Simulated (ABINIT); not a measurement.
# BeSe (F-43m): G0W0 in ABINIT against the wavefunction cutoff in GW

How does the gap of BeSe (F-43m) converge in the wavefunction cutoff in GW?

Main program and level: ABINIT 10.8.3; PBE and many-body steps on it, plane waves.

The database entry behind the starting cell differs from later determinations by our own check (about 1.3 % short), so it need not match the best structure at ambient conditions.

**1. Set-up**

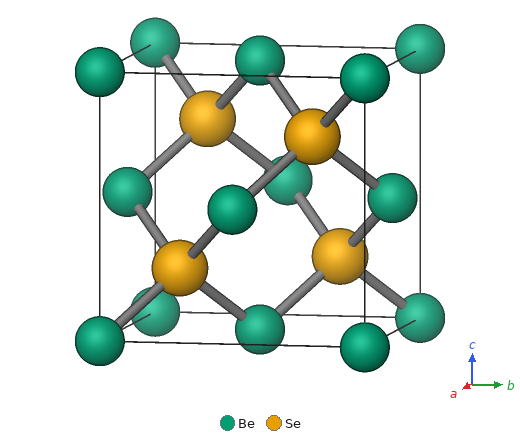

Start, viewed slightly off an axis; beryllium teal, selenium orange. This picture shows the conventional cell, with its axes. Bonds to atoms that aren't drawn are left out. Some periodic images of atoms are drawn too.

The cell and positions come from the Crystallography Open Database and are kept as given unless a step says otherwise.

**2. Screening, 4×4×4 mesh, 28 bands, screening to 106.1 eV**

This step: ABINIT 10.8.3; RPA screening on PBE, plane waves, norm-conserving pseudopotentials.

The RPA dielectric matrix is built and inverted for each q.

Contents of run.abi:

```
acell 3*1.0 Angstrom
rprim 
  -0.000000000000 2.535000000000 2.535000000000
  2.535000000000 0.000000000000 2.535000000000
  2.535000000000 2.535000000000 -0.000000000000
ntypat 2
znucl 4 34
natom 2
typat 1 2
xred 
  0.000000000000 0.000000000000 0.000000000000
  0.250000000000 0.250000000000 0.250000000000
pp_dirpath "pseudos"
pseudos "Be.upf, Se.upf"
ecut 39
ngkpt 4 4 4
nshiftk 1
shiftk 0 0 0
kptopt 1
chksymbreak 0
istwfk *1
occopt 1
irdwfk 1
optdriver 3
nband 28
ecuteps 3.9
inclvkb 2
awtr 1
symchi 1
ecutwfn 11.7
indata_prefix "in"
outdata_prefix "out"
tmpdata_prefix "tmp"
```

Command:

```console
OMP_NUM_THREADS=1 mpirun -n 4 abinit run.abi > log
```

The log of the run:

```text
.Version 10.8.3 of ABINIT. v10.8.2 released Aug 2026.

 Symmetries : space group F-4 3 m (#216); Bravais cF (face-center cubic)
[... echo of the input left out ...]
== DATASET  1 ==================================================================
-   mpi_nproc: 4, omp_nthreads: 1 (-1 if OMP is not activated)

--- !DatasetInfo
iteration_state: {dtset: 1, }
dimensions: {natom: 2, nkpt: 8, mband: 28, nsppol: 1, nspinor: 1, nspden: 1, mpw: 444, }
cutoff_energies: {ecut:  11.7, pawecutdg:  -1.0, }
electrons: {nelect:   2.00000000E+01, charge:   0.00000000E+00, occopt:   1.00000000E+00, tsmear:   1.00000000E-02, }

 SCREENING: Calculation of the susceptibility and dielectric matrices

 Based on a program developped by R.W. Godby, V. Olevano, G. Onida, and L. Reining.
 Incorporated in ABINIT by V. Olevano, G.-M. Rignanese, and M. Torrent.
.Using double precision arithmetic ; gwpc =  8

[... cell and pseudopotentials left out ...]
--------------------------------------------------------------------------------

 ==== K-mesh for the wavefunctions ====
 Number of points in the irreducible wedge :     8
[... list of points left out ...]
 Together with 24 symmetry operations and time-reversal symmetry
 yields    64 points in the full Brillouin Zone.

 ==== Q-mesh for the screening function ====
 Number of points in the irreducible wedge :     8
[... list of points left out ...]
 Together with 24 symmetry operations and time-reversal symmetry
 yields    64 points in the full Brillouin Zone.

 setmesh: FFT mesh size selected  =    15x   15x   15
          total number of points  =         3375

 vcoul_init : cutoff-mode = AUXILIARY_FUNCTION
 q-points for optical limit:   1
     1)      0.000010    0.000020    0.000030

- screening: taking advantage of time-reversal symmetry
- Maximum band index for partially occupied states nbvw = 10
- Remaining bands to be divided among processors   nbcw = 18
- Number of bands treated by each node ~4

 Number of electrons calculated from density =   18.2722; Expected =   20.0000
 average of density, n =  0.083106
 r_s =    1.4215
 omega_plasma =   27.8081 [eV]

 calculating chi0 at frequencies [eV] :
  1    0.000000E+00    0.000000E+00
  2    0.000000E+00    2.780808E+01

--------------------------------------------------------------------------------
  q-point number  1        q = ( 0.000000, 0.000000, 0.000000) [r.l.u.]
--------------------------------------------------------------------------------
[... chi0 elements left out ...]
 For q-point:  0.000010 0.000020 0.000030
  dielectric constant =   6.9737
  dielectric constant without local fields =   7.9807

  Average fulfillment of the sum rule on Im[epsilon] for q-point    1 :     29.65  [%]
[... wings left out ...]
  q-point number  2        q = ( 0.250000, 0.000000, 0.000000) [r.l.u.]
--------------------------------------------------------------------------------
[... chi0 elements left out ...]
  Average fulfillment of the sum rule on Im[epsilon] for q-point    2 :     63.77  [%]

 [... 6 further q-points ...]
```

The job ended after 3.2 s (4 MPI ranks of Arm Neoverse N1, shared host; peak memory 0.25 GiB).

This step gave:

```
ε∞ with local fields, on this mesh, along the program's q direction : 6.974
the same without local fields                                       : 7.981
plasma frequency                                                    : 27.81 eV
plane waves in the screening matrix                                 : 65
```

Local fields lower ε∞ by 13 %. On a Γ-centred mesh this coarse the value itself is usually too large, while a short band sum pulls it down.

**3. 11.7 Ha**

This step: G0W0 on PBE, plane waves, norm-conserving pseudopotentials.

run.abi: that of step 2 with these lines changed.

```diff
@@ -23,8 +23,17 @@
 irdwfk 1
-optdriver 3
+optdriver 4
 nband 28
+gwcalctyp 0
+ecutsigx 11.7
+symsigma 1
+nkptgw 2
+kptgw 
+  0.0000000000 0.0000000000 0.0000000000
+  0.5000000000 0.5000000000 0.0000000000
+bdgw 
+  8 14
+  9 12
 ecuteps 3.9
-inclvkb 2
-awtr 1
-symchi 1
+irdscr 1
+ppmodel 1
 ecutwfn 11.7
```

The log of the run:

```text
.Version 10.8.3 of ABINIT. v10.8.2 released Aug 2026.

 Symmetries : space group F-4 3 m (#216); Bravais cF (face-center cubic)
[... echo of the input left out ...]
== DATASET  1 ==================================================================
-   mpi_nproc: 4, omp_nthreads: 1 (-1 if OMP is not activated)

--- !DatasetInfo
iteration_state: {dtset: 1, }
dimensions: {natom: 2, nkpt: 8, mband: 28, nsppol: 1, nspinor: 1, nspden: 1, mpw: 444, }
cutoff_energies: {ecut:  11.7, pawecutdg:  -1.0, }
electrons: {nelect:   2.00000000E+01, charge:   0.00000000E+00, occopt:   1.00000000E+00, tsmear:   1.00000000E-02, }

 SIGMA: Calculation of the GW corrections

 Based on a program developped by R.W. Godby, V. Olevano, G. Onida, and L. Reining.
 Incorporated in ABINIT by V. Olevano, G.-M. Rignanese, and M. Torrent.
.Using double precision arithmetic ; gwpc =  8

[... cell and pseudopotentials left out ...]
--------------------------------------------------------------------------------

 ==== K-mesh for the wavefunctions ====
 Number of points in the irreducible wedge :     8
[... list of points left out ...]
 Together with 24 symmetry operations and time-reversal symmetry
 yields    64 points in the full Brillouin Zone.

 ==== Q-mesh for screening function ====
 Number of points in the irreducible wedge :     8
[... list of points left out ...]
 Together with 24 symmetry operations and time-reversal symmetry
 yields    64 points in the full Brillouin Zone.

 vcoul_init : cutoff-mode = AUXILIARY_FUNCTION
 q-points for optical limit:   1
     1)      0.000010    0.000020    0.000030
 setmesh: FFT mesh size selected  =    24x   24x   24
          total number of points  =        13824

 Number of electrons calculated from density =   18.2722; Expected =   20.0000
 average of density, n =  0.083106
 r_s =    1.4215
 omega_plasma =   27.8081 [eV]

 === KS Band Gaps ===
  >>>> For spin  1
   Minimum direct gap =   4.6980 [eV], located at k-point      :   0.0000  0.0000  0.0000
   Fundamental gap    =   2.5364 [eV], Top of valence bands at :   0.0000  0.0000  0.0000
                                       Bottom of conduction at :   0.5000  0.5000  0.0000
 SIGMA fundamental parameters:
 PLASMON POLE MODEL  1
 number of plane-waves for SigmaX                  411
 number of plane-waves for SigmaC and W             65
 number of plane-waves for wavefunctions           411
 number of bands                                    28
 number of independent spin polarizations            1
 number of spinorial components                      1
 number of k-points in IBZ                           8
 number of q-points in IBZ                           8
 number of symmetry operations                      24
 number of k-points in BZ                           64
 number of q-points in BZ                           64
 number of frequencies for dSigma/dE                 9
 frequency step for dSigma/dE [eV]                0.25
 number of omega for Sigma on real axis              0
 max omega for Sigma on real axis  [eV]           0.00
 zcut for avoiding poles [eV]                     0.10

 EPSILON^-1 parameters (SCR file):
 dimension of the eps^-1 matrix on file             65
 dimension of the eps^-1 matrix used                65
 number of plane-waves for wavefunctions           411
 number of bands                                    28
 number of q-points in IBZ                           8
 number of frequencies                               2
 number of real frequencies                          1
 number of imag frequencies                          1

 matrix elements of self-energy operator (all in [eV])

 Perturbative Calculation

--- !SelfEnergy_ee
iteration_state: {dtset: 1, }
kpoint     : [   0.000,    0.000,    0.000, ]
spin       : 1
KS_gap     :    4.698
QP_gap     :    6.463
Delta_QP_KS:    1.765
data: !SigmaeeData |
     Band     E0 <VxcDFT>   SigX SigC(E0)      Z dSigC/dE  Sig(E)    E-E0       E
        8   4.095 -14.726 -17.989   2.458   0.817  -0.224 -15.383  -0.657   3.437
        9   4.095 -14.726 -17.989   2.458   0.817  -0.224 -15.383  -0.657   3.437
       10   4.095 -14.726 -17.989   2.458   0.817  -0.224 -15.383  -0.657   3.437
       11   8.793 -12.613  -7.539  -3.732   0.825  -0.213 -11.505   1.108   9.900
       12   9.119 -10.703  -5.543  -3.594   0.822  -0.217  -9.416   1.287  10.406
       13   9.119 -10.703  -5.543  -3.594   0.822  -0.217  -9.416   1.287  10.406
       14   9.119 -10.703  -5.543  -3.594   0.822  -0.217  -9.416   1.287  10.406

--- !SelfEnergy_ee
iteration_state: {dtset: 1, }
kpoint     : [   0.500,    0.500,    0.000, ]
spin       : 1
KS_gap     :    5.347
QP_gap     :    6.978
Delta_QP_KS:    1.631
data: !SigmaeeData |
     Band     E0 <VxcDFT>   SigX SigC(E0)      Z dSigC/dE  Sig(E)    E-E0       E
        9   1.285 -13.153 -17.043   2.920   0.803  -0.245 -13.932  -0.780   0.505
       10   1.285 -13.153 -17.043   2.920   0.803  -0.245 -13.932  -0.780   0.505
       11   6.631  -9.495  -5.129  -3.344   0.833  -0.201  -8.644   0.852   7.483
       12   8.295  -9.730  -5.048  -3.405   0.830  -0.205  -8.671   1.059   9.353

== END DATASET(S) ==============================================================
================================================================================

 -outvars: echo values of variables after computation  --------
           etotal      0.0000000000E+00
            nband          28
             nkpt           8
          spgroup         216
 [... the other variables as echoed above ...]

 Calculation completed.
```

Run time: 2.8 s. Hardware: 4 MPI ranks; peak memory 0.08 GiB.

Numbers from this step:

```yaml
g0w0_gap_on_the_points_computed: 4.046 eV
starting_gap_on_the_mesh: 2.536 eV
k_of_the_valence_top: 0, 0, 0
k_of_the_conduction_bottom: 0.5, 0.5, 0
z_at_the_valence_top: 0.817
z_at_the_conduction_bottom: 0.833
least_direct_g0w0_gap_on_the_computed_points: 6.463 eV
```

**4. Screening, 4×4×4 mesh, 28 bands, screening to 106.1 eV**

This step: RPA screening on PBE, plane waves, norm-conserving pseudopotentials.

run.abi: that of step 3 with these lines changed.

```diff
@@ -23,18 +23,9 @@
 irdwfk 1
-optdriver 4
+optdriver 3
 nband 28
-gwcalctyp 0
-ecutsigx 11.7
-symsigma 1
-nkptgw 2
-kptgw 
-  0.0000000000 0.0000000000 0.0000000000
-  0.5000000000 0.5000000000 0.0000000000
-bdgw 
-  8 14
-  9 12
 ecuteps 3.9
-irdscr 1
-ppmodel 1
-ecutwfn 11.7
+inclvkb 2
+awtr 1
+symchi 1
+ecutwfn 19.5
 indata_prefix "in"
```

The log of the run:

```text
.Version 10.8.3 of ABINIT. v10.8.2 released Aug 2026.

 Symmetries : space group F-4 3 m (#216); Bravais cF (face-center cubic)
[... echo of the input left out ...]
== DATASET  1 ==================================================================
-   mpi_nproc: 4, omp_nthreads: 1 (-1 if OMP is not activated)

--- !DatasetInfo
iteration_state: {dtset: 1, }
dimensions: {natom: 2, nkpt: 8, mband: 28, nsppol: 1, nspinor: 1, nspden: 1, mpw: 934, }
cutoff_energies: {ecut:  19.5, pawecutdg:  -1.0, }
electrons: {nelect:   2.00000000E+01, charge:   0.00000000E+00, occopt:   1.00000000E+00, tsmear:   1.00000000E-02, }

 SCREENING: Calculation of the susceptibility and dielectric matrices

 Based on a program developped by R.W. Godby, V. Olevano, G. Onida, and L. Reining.
 Incorporated in ABINIT by V. Olevano, G.-M. Rignanese, and M. Torrent.
.Using double precision arithmetic ; gwpc =  8

[... cell and pseudopotentials left out ...]
--------------------------------------------------------------------------------

 ==== K-mesh for the wavefunctions ====
 Number of points in the irreducible wedge :     8
[... list of points left out ...]
 Together with 24 symmetry operations and time-reversal symmetry
 yields    64 points in the full Brillouin Zone.

 ==== Q-mesh for the screening function ====
 Number of points in the irreducible wedge :     8
[... list of points left out ...]
 Together with 24 symmetry operations and time-reversal symmetry
 yields    64 points in the full Brillouin Zone.

 setmesh: FFT mesh size selected  =    20x   20x   20
          total number of points  =         8000

 vcoul_init : cutoff-mode = AUXILIARY_FUNCTION
 q-points for optical limit:   1
     1)      0.000010    0.000020    0.000030

- screening: taking advantage of time-reversal symmetry
- Maximum band index for partially occupied states nbvw = 10
- Remaining bands to be divided among processors   nbcw = 18
- Number of bands treated by each node ~4

 Number of electrons calculated from density =   19.8387; Expected =   20.0000
 average of density, n =  0.090230
 r_s =    1.3831
 omega_plasma =   28.9755 [eV]

 calculating chi0 at frequencies [eV] :
  1    0.000000E+00    0.000000E+00
  2    0.000000E+00    2.897554E+01

--------------------------------------------------------------------------------
  q-point number  1        q = ( 0.000000, 0.000000, 0.000000) [r.l.u.]
--------------------------------------------------------------------------------
[... chi0 elements left out ...]
 For q-point:  0.000010 0.000020 0.000030
  dielectric constant =   7.0573
  dielectric constant without local fields =   8.0851

  Average fulfillment of the sum rule on Im[epsilon] for q-point    1 :     27.66  [%]
[... wings left out ...]
  q-point number  2        q = ( 0.250000, 0.000000, 0.000000) [r.l.u.]
--------------------------------------------------------------------------------
[... chi0 elements left out ...]
  Average fulfillment of the sum rule on Im[epsilon] for q-point    2 :     43.69  [%]

 [... 6 further q-points ...]
```

It took 4 s on 4 MPI ranks; peak memory 0.3 GiB.

This step gave:

```
ε∞ with local fields, on this mesh, along the program's q direction : 7.057
the same without local fields                                       : 8.085
plasma frequency                                                    : 28.98 eV
plane waves in the screening matrix                                 : 65
```

**5. 19.5 Ha**

The self-energy is evaluated for the states that the input lists, and the levels follow from it, in one-shot runs by the linearised quasiparticle equation.

This step: G0W0 on PBE, plane waves, norm-conserving pseudopotentials.

run.abi: that of step 4 with these lines changed.

```diff
@@ -23,8 +23,17 @@
 irdwfk 1
-optdriver 3
+optdriver 4
 nband 28
+gwcalctyp 0
+ecutsigx 19.5
+symsigma 1
+nkptgw 2
+kptgw 
+  0.0000000000 0.0000000000 0.0000000000
+  0.5000000000 0.5000000000 0.0000000000
+bdgw 
+  8 14
+  9 12
 ecuteps 3.9
-inclvkb 2
-awtr 1
-symchi 1
+irdscr 1
+ppmodel 1
 ecutwfn 19.5
```

The log of the run:

```text
.Version 10.8.3 of ABINIT. v10.8.2 released Aug 2026.

 Symmetries : space group F-4 3 m (#216); Bravais cF (face-center cubic)
[... echo of the input left out ...]
== DATASET  1 ==================================================================
-   mpi_nproc: 4, omp_nthreads: 1 (-1 if OMP is not activated)

--- !DatasetInfo
iteration_state: {dtset: 1, }
dimensions: {natom: 2, nkpt: 8, mband: 28, nsppol: 1, nspinor: 1, nspden: 1, mpw: 934, }
cutoff_energies: {ecut:  19.5, pawecutdg:  -1.0, }
electrons: {nelect:   2.00000000E+01, charge:   0.00000000E+00, occopt:   1.00000000E+00, tsmear:   1.00000000E-02, }

 SIGMA: Calculation of the GW corrections

 Based on a program developped by R.W. Godby, V. Olevano, G. Onida, and L. Reining.
 Incorporated in ABINIT by V. Olevano, G.-M. Rignanese, and M. Torrent.
.Using double precision arithmetic ; gwpc =  8

[... cell and pseudopotentials left out ...]
--------------------------------------------------------------------------------

 ==== K-mesh for the wavefunctions ====
 Number of points in the irreducible wedge :     8
[... list of points left out ...]
 Together with 24 symmetry operations and time-reversal symmetry
 yields    64 points in the full Brillouin Zone.

 ==== Q-mesh for screening function ====
 Number of points in the irreducible wedge :     8
[... list of points left out ...]
 Together with 24 symmetry operations and time-reversal symmetry
 yields    64 points in the full Brillouin Zone.

 vcoul_init : cutoff-mode = AUXILIARY_FUNCTION
 q-points for optical limit:   1
     1)      0.000010    0.000020    0.000030
 setmesh: FFT mesh size selected  =    27x   27x   27
          total number of points  =        19683

 Number of electrons calculated from density =   19.8387; Expected =   20.0000
[...]
number of omega for Sigma on real axis              0
 max omega for Sigma on real axis  [eV]           0.00
 zcut for avoiding poles [eV]                     0.10

 EPSILON^-1 parameters (SCR file):
 dimension of the eps^-1 matrix on file             65
 dimension of the eps^-1 matrix used                65
 number of plane-waves for wavefunctions           893
 number of bands                                    28
 number of q-points in IBZ                           8
 number of frequencies                               2
 number of real frequencies                          1
 number of imag frequencies                          1

 matrix elements of self-energy operator (all in [eV])

 Perturbative Calculation

--- !SelfEnergy_ee
iteration_state: {dtset: 1, }
kpoint     : [   0.000,    0.000,    0.000, ]
spin       : 1
KS_gap     :    4.698
QP_gap     :    6.425
Delta_QP_KS:    1.727
data: !SigmaeeData |
     Band     E0 <VxcDFT>   SigX SigC(E0)      Z dSigC/dE  Sig(E)    E-E0       E
        8   4.095 -14.381 -18.030   2.450   0.816  -0.225 -15.361  -0.979   3.116
        9   4.095 -14.381 -18.030   2.450   0.816  -0.225 -15.361  -0.979   3.116
       10   4.095 -14.381 -18.030   2.450   0.816  -0.225 -15.361  -0.979   3.116
[...]
--- !SelfEnergy_ee
iteration_state: {dtset: 1, }
kpoint     : [   0.500,    0.500,    0.000, ]
spin       : 1
KS_gap     :    5.347
QP_gap     :    7.088
Delta_QP_KS:    1.742
data: !SigmaeeData |
     Band     E0 <VxcDFT>   SigX SigC(E0)      Z dSigC/dE  Sig(E)    E-E0       E
[...]
11   6.631  -9.431  -5.217  -3.366   0.832  -0.202  -8.725   0.705   7.337
       12   8.295 -10.084  -5.408  -3.460   0.827  -0.209  -9.078   1.006   9.301

== END DATASET(S) ==============================================================
================================================================================

 -outvars: echo values of variables after computation  --------
           etotal      0.0000000000E+00
            nband          28
             nkpt           8
          spgroup         216
 [... the other variables as echoed above ...]

 Calculation completed.
```

Wall time 3 s (4 MPI ranks); peak memory 0.08 GiB.

This step gave:

```
G0W0 gap on the points computed              : 4.221 eV
starting gap on the mesh                     : 2.536 eV
k of the valence top                         : 0, 0, 0
k of the conduction bottom                   : 0.5, 0.5, 0
Z at the valence top                         : 0.816
Z at the conduction bottom                   : 0.832
least direct G0W0 gap on the computed points : 6.425 eV
```

The gap on the mesh goes from 2.54 eV to 4.22 eV, a correction of +1.68 eV.

(Continued in part 2 of 2.)

[Paths, hosts, dates, memory and timing lines, banners, echoed tables and standing remarks are left out of the program output.]

[Logs are printed without paths, hosts, clocks, repeated set-up lines and the standing remarks that a program may print on its own settings, such as how far it seeks lower states.]

[Runs of the session that timed out or met a known fault of the program may be left out.]

[Hosts, paths, dates, database ids (printed as entryN), source tags and the programs' standing remarks are cut or masked in the printed files.]

[G0W0 gaps are taken among the corrected bands and points alone; a level outside them can change the order at an edge.]

[Where the unnamed code stands beside ABINIT at settings called matched, ABINIT's density can come from a denser mesh and the files from another edition; pairs whose starting gaps differed by over 0.03 eV were left out, so agreement reads better than it is.]
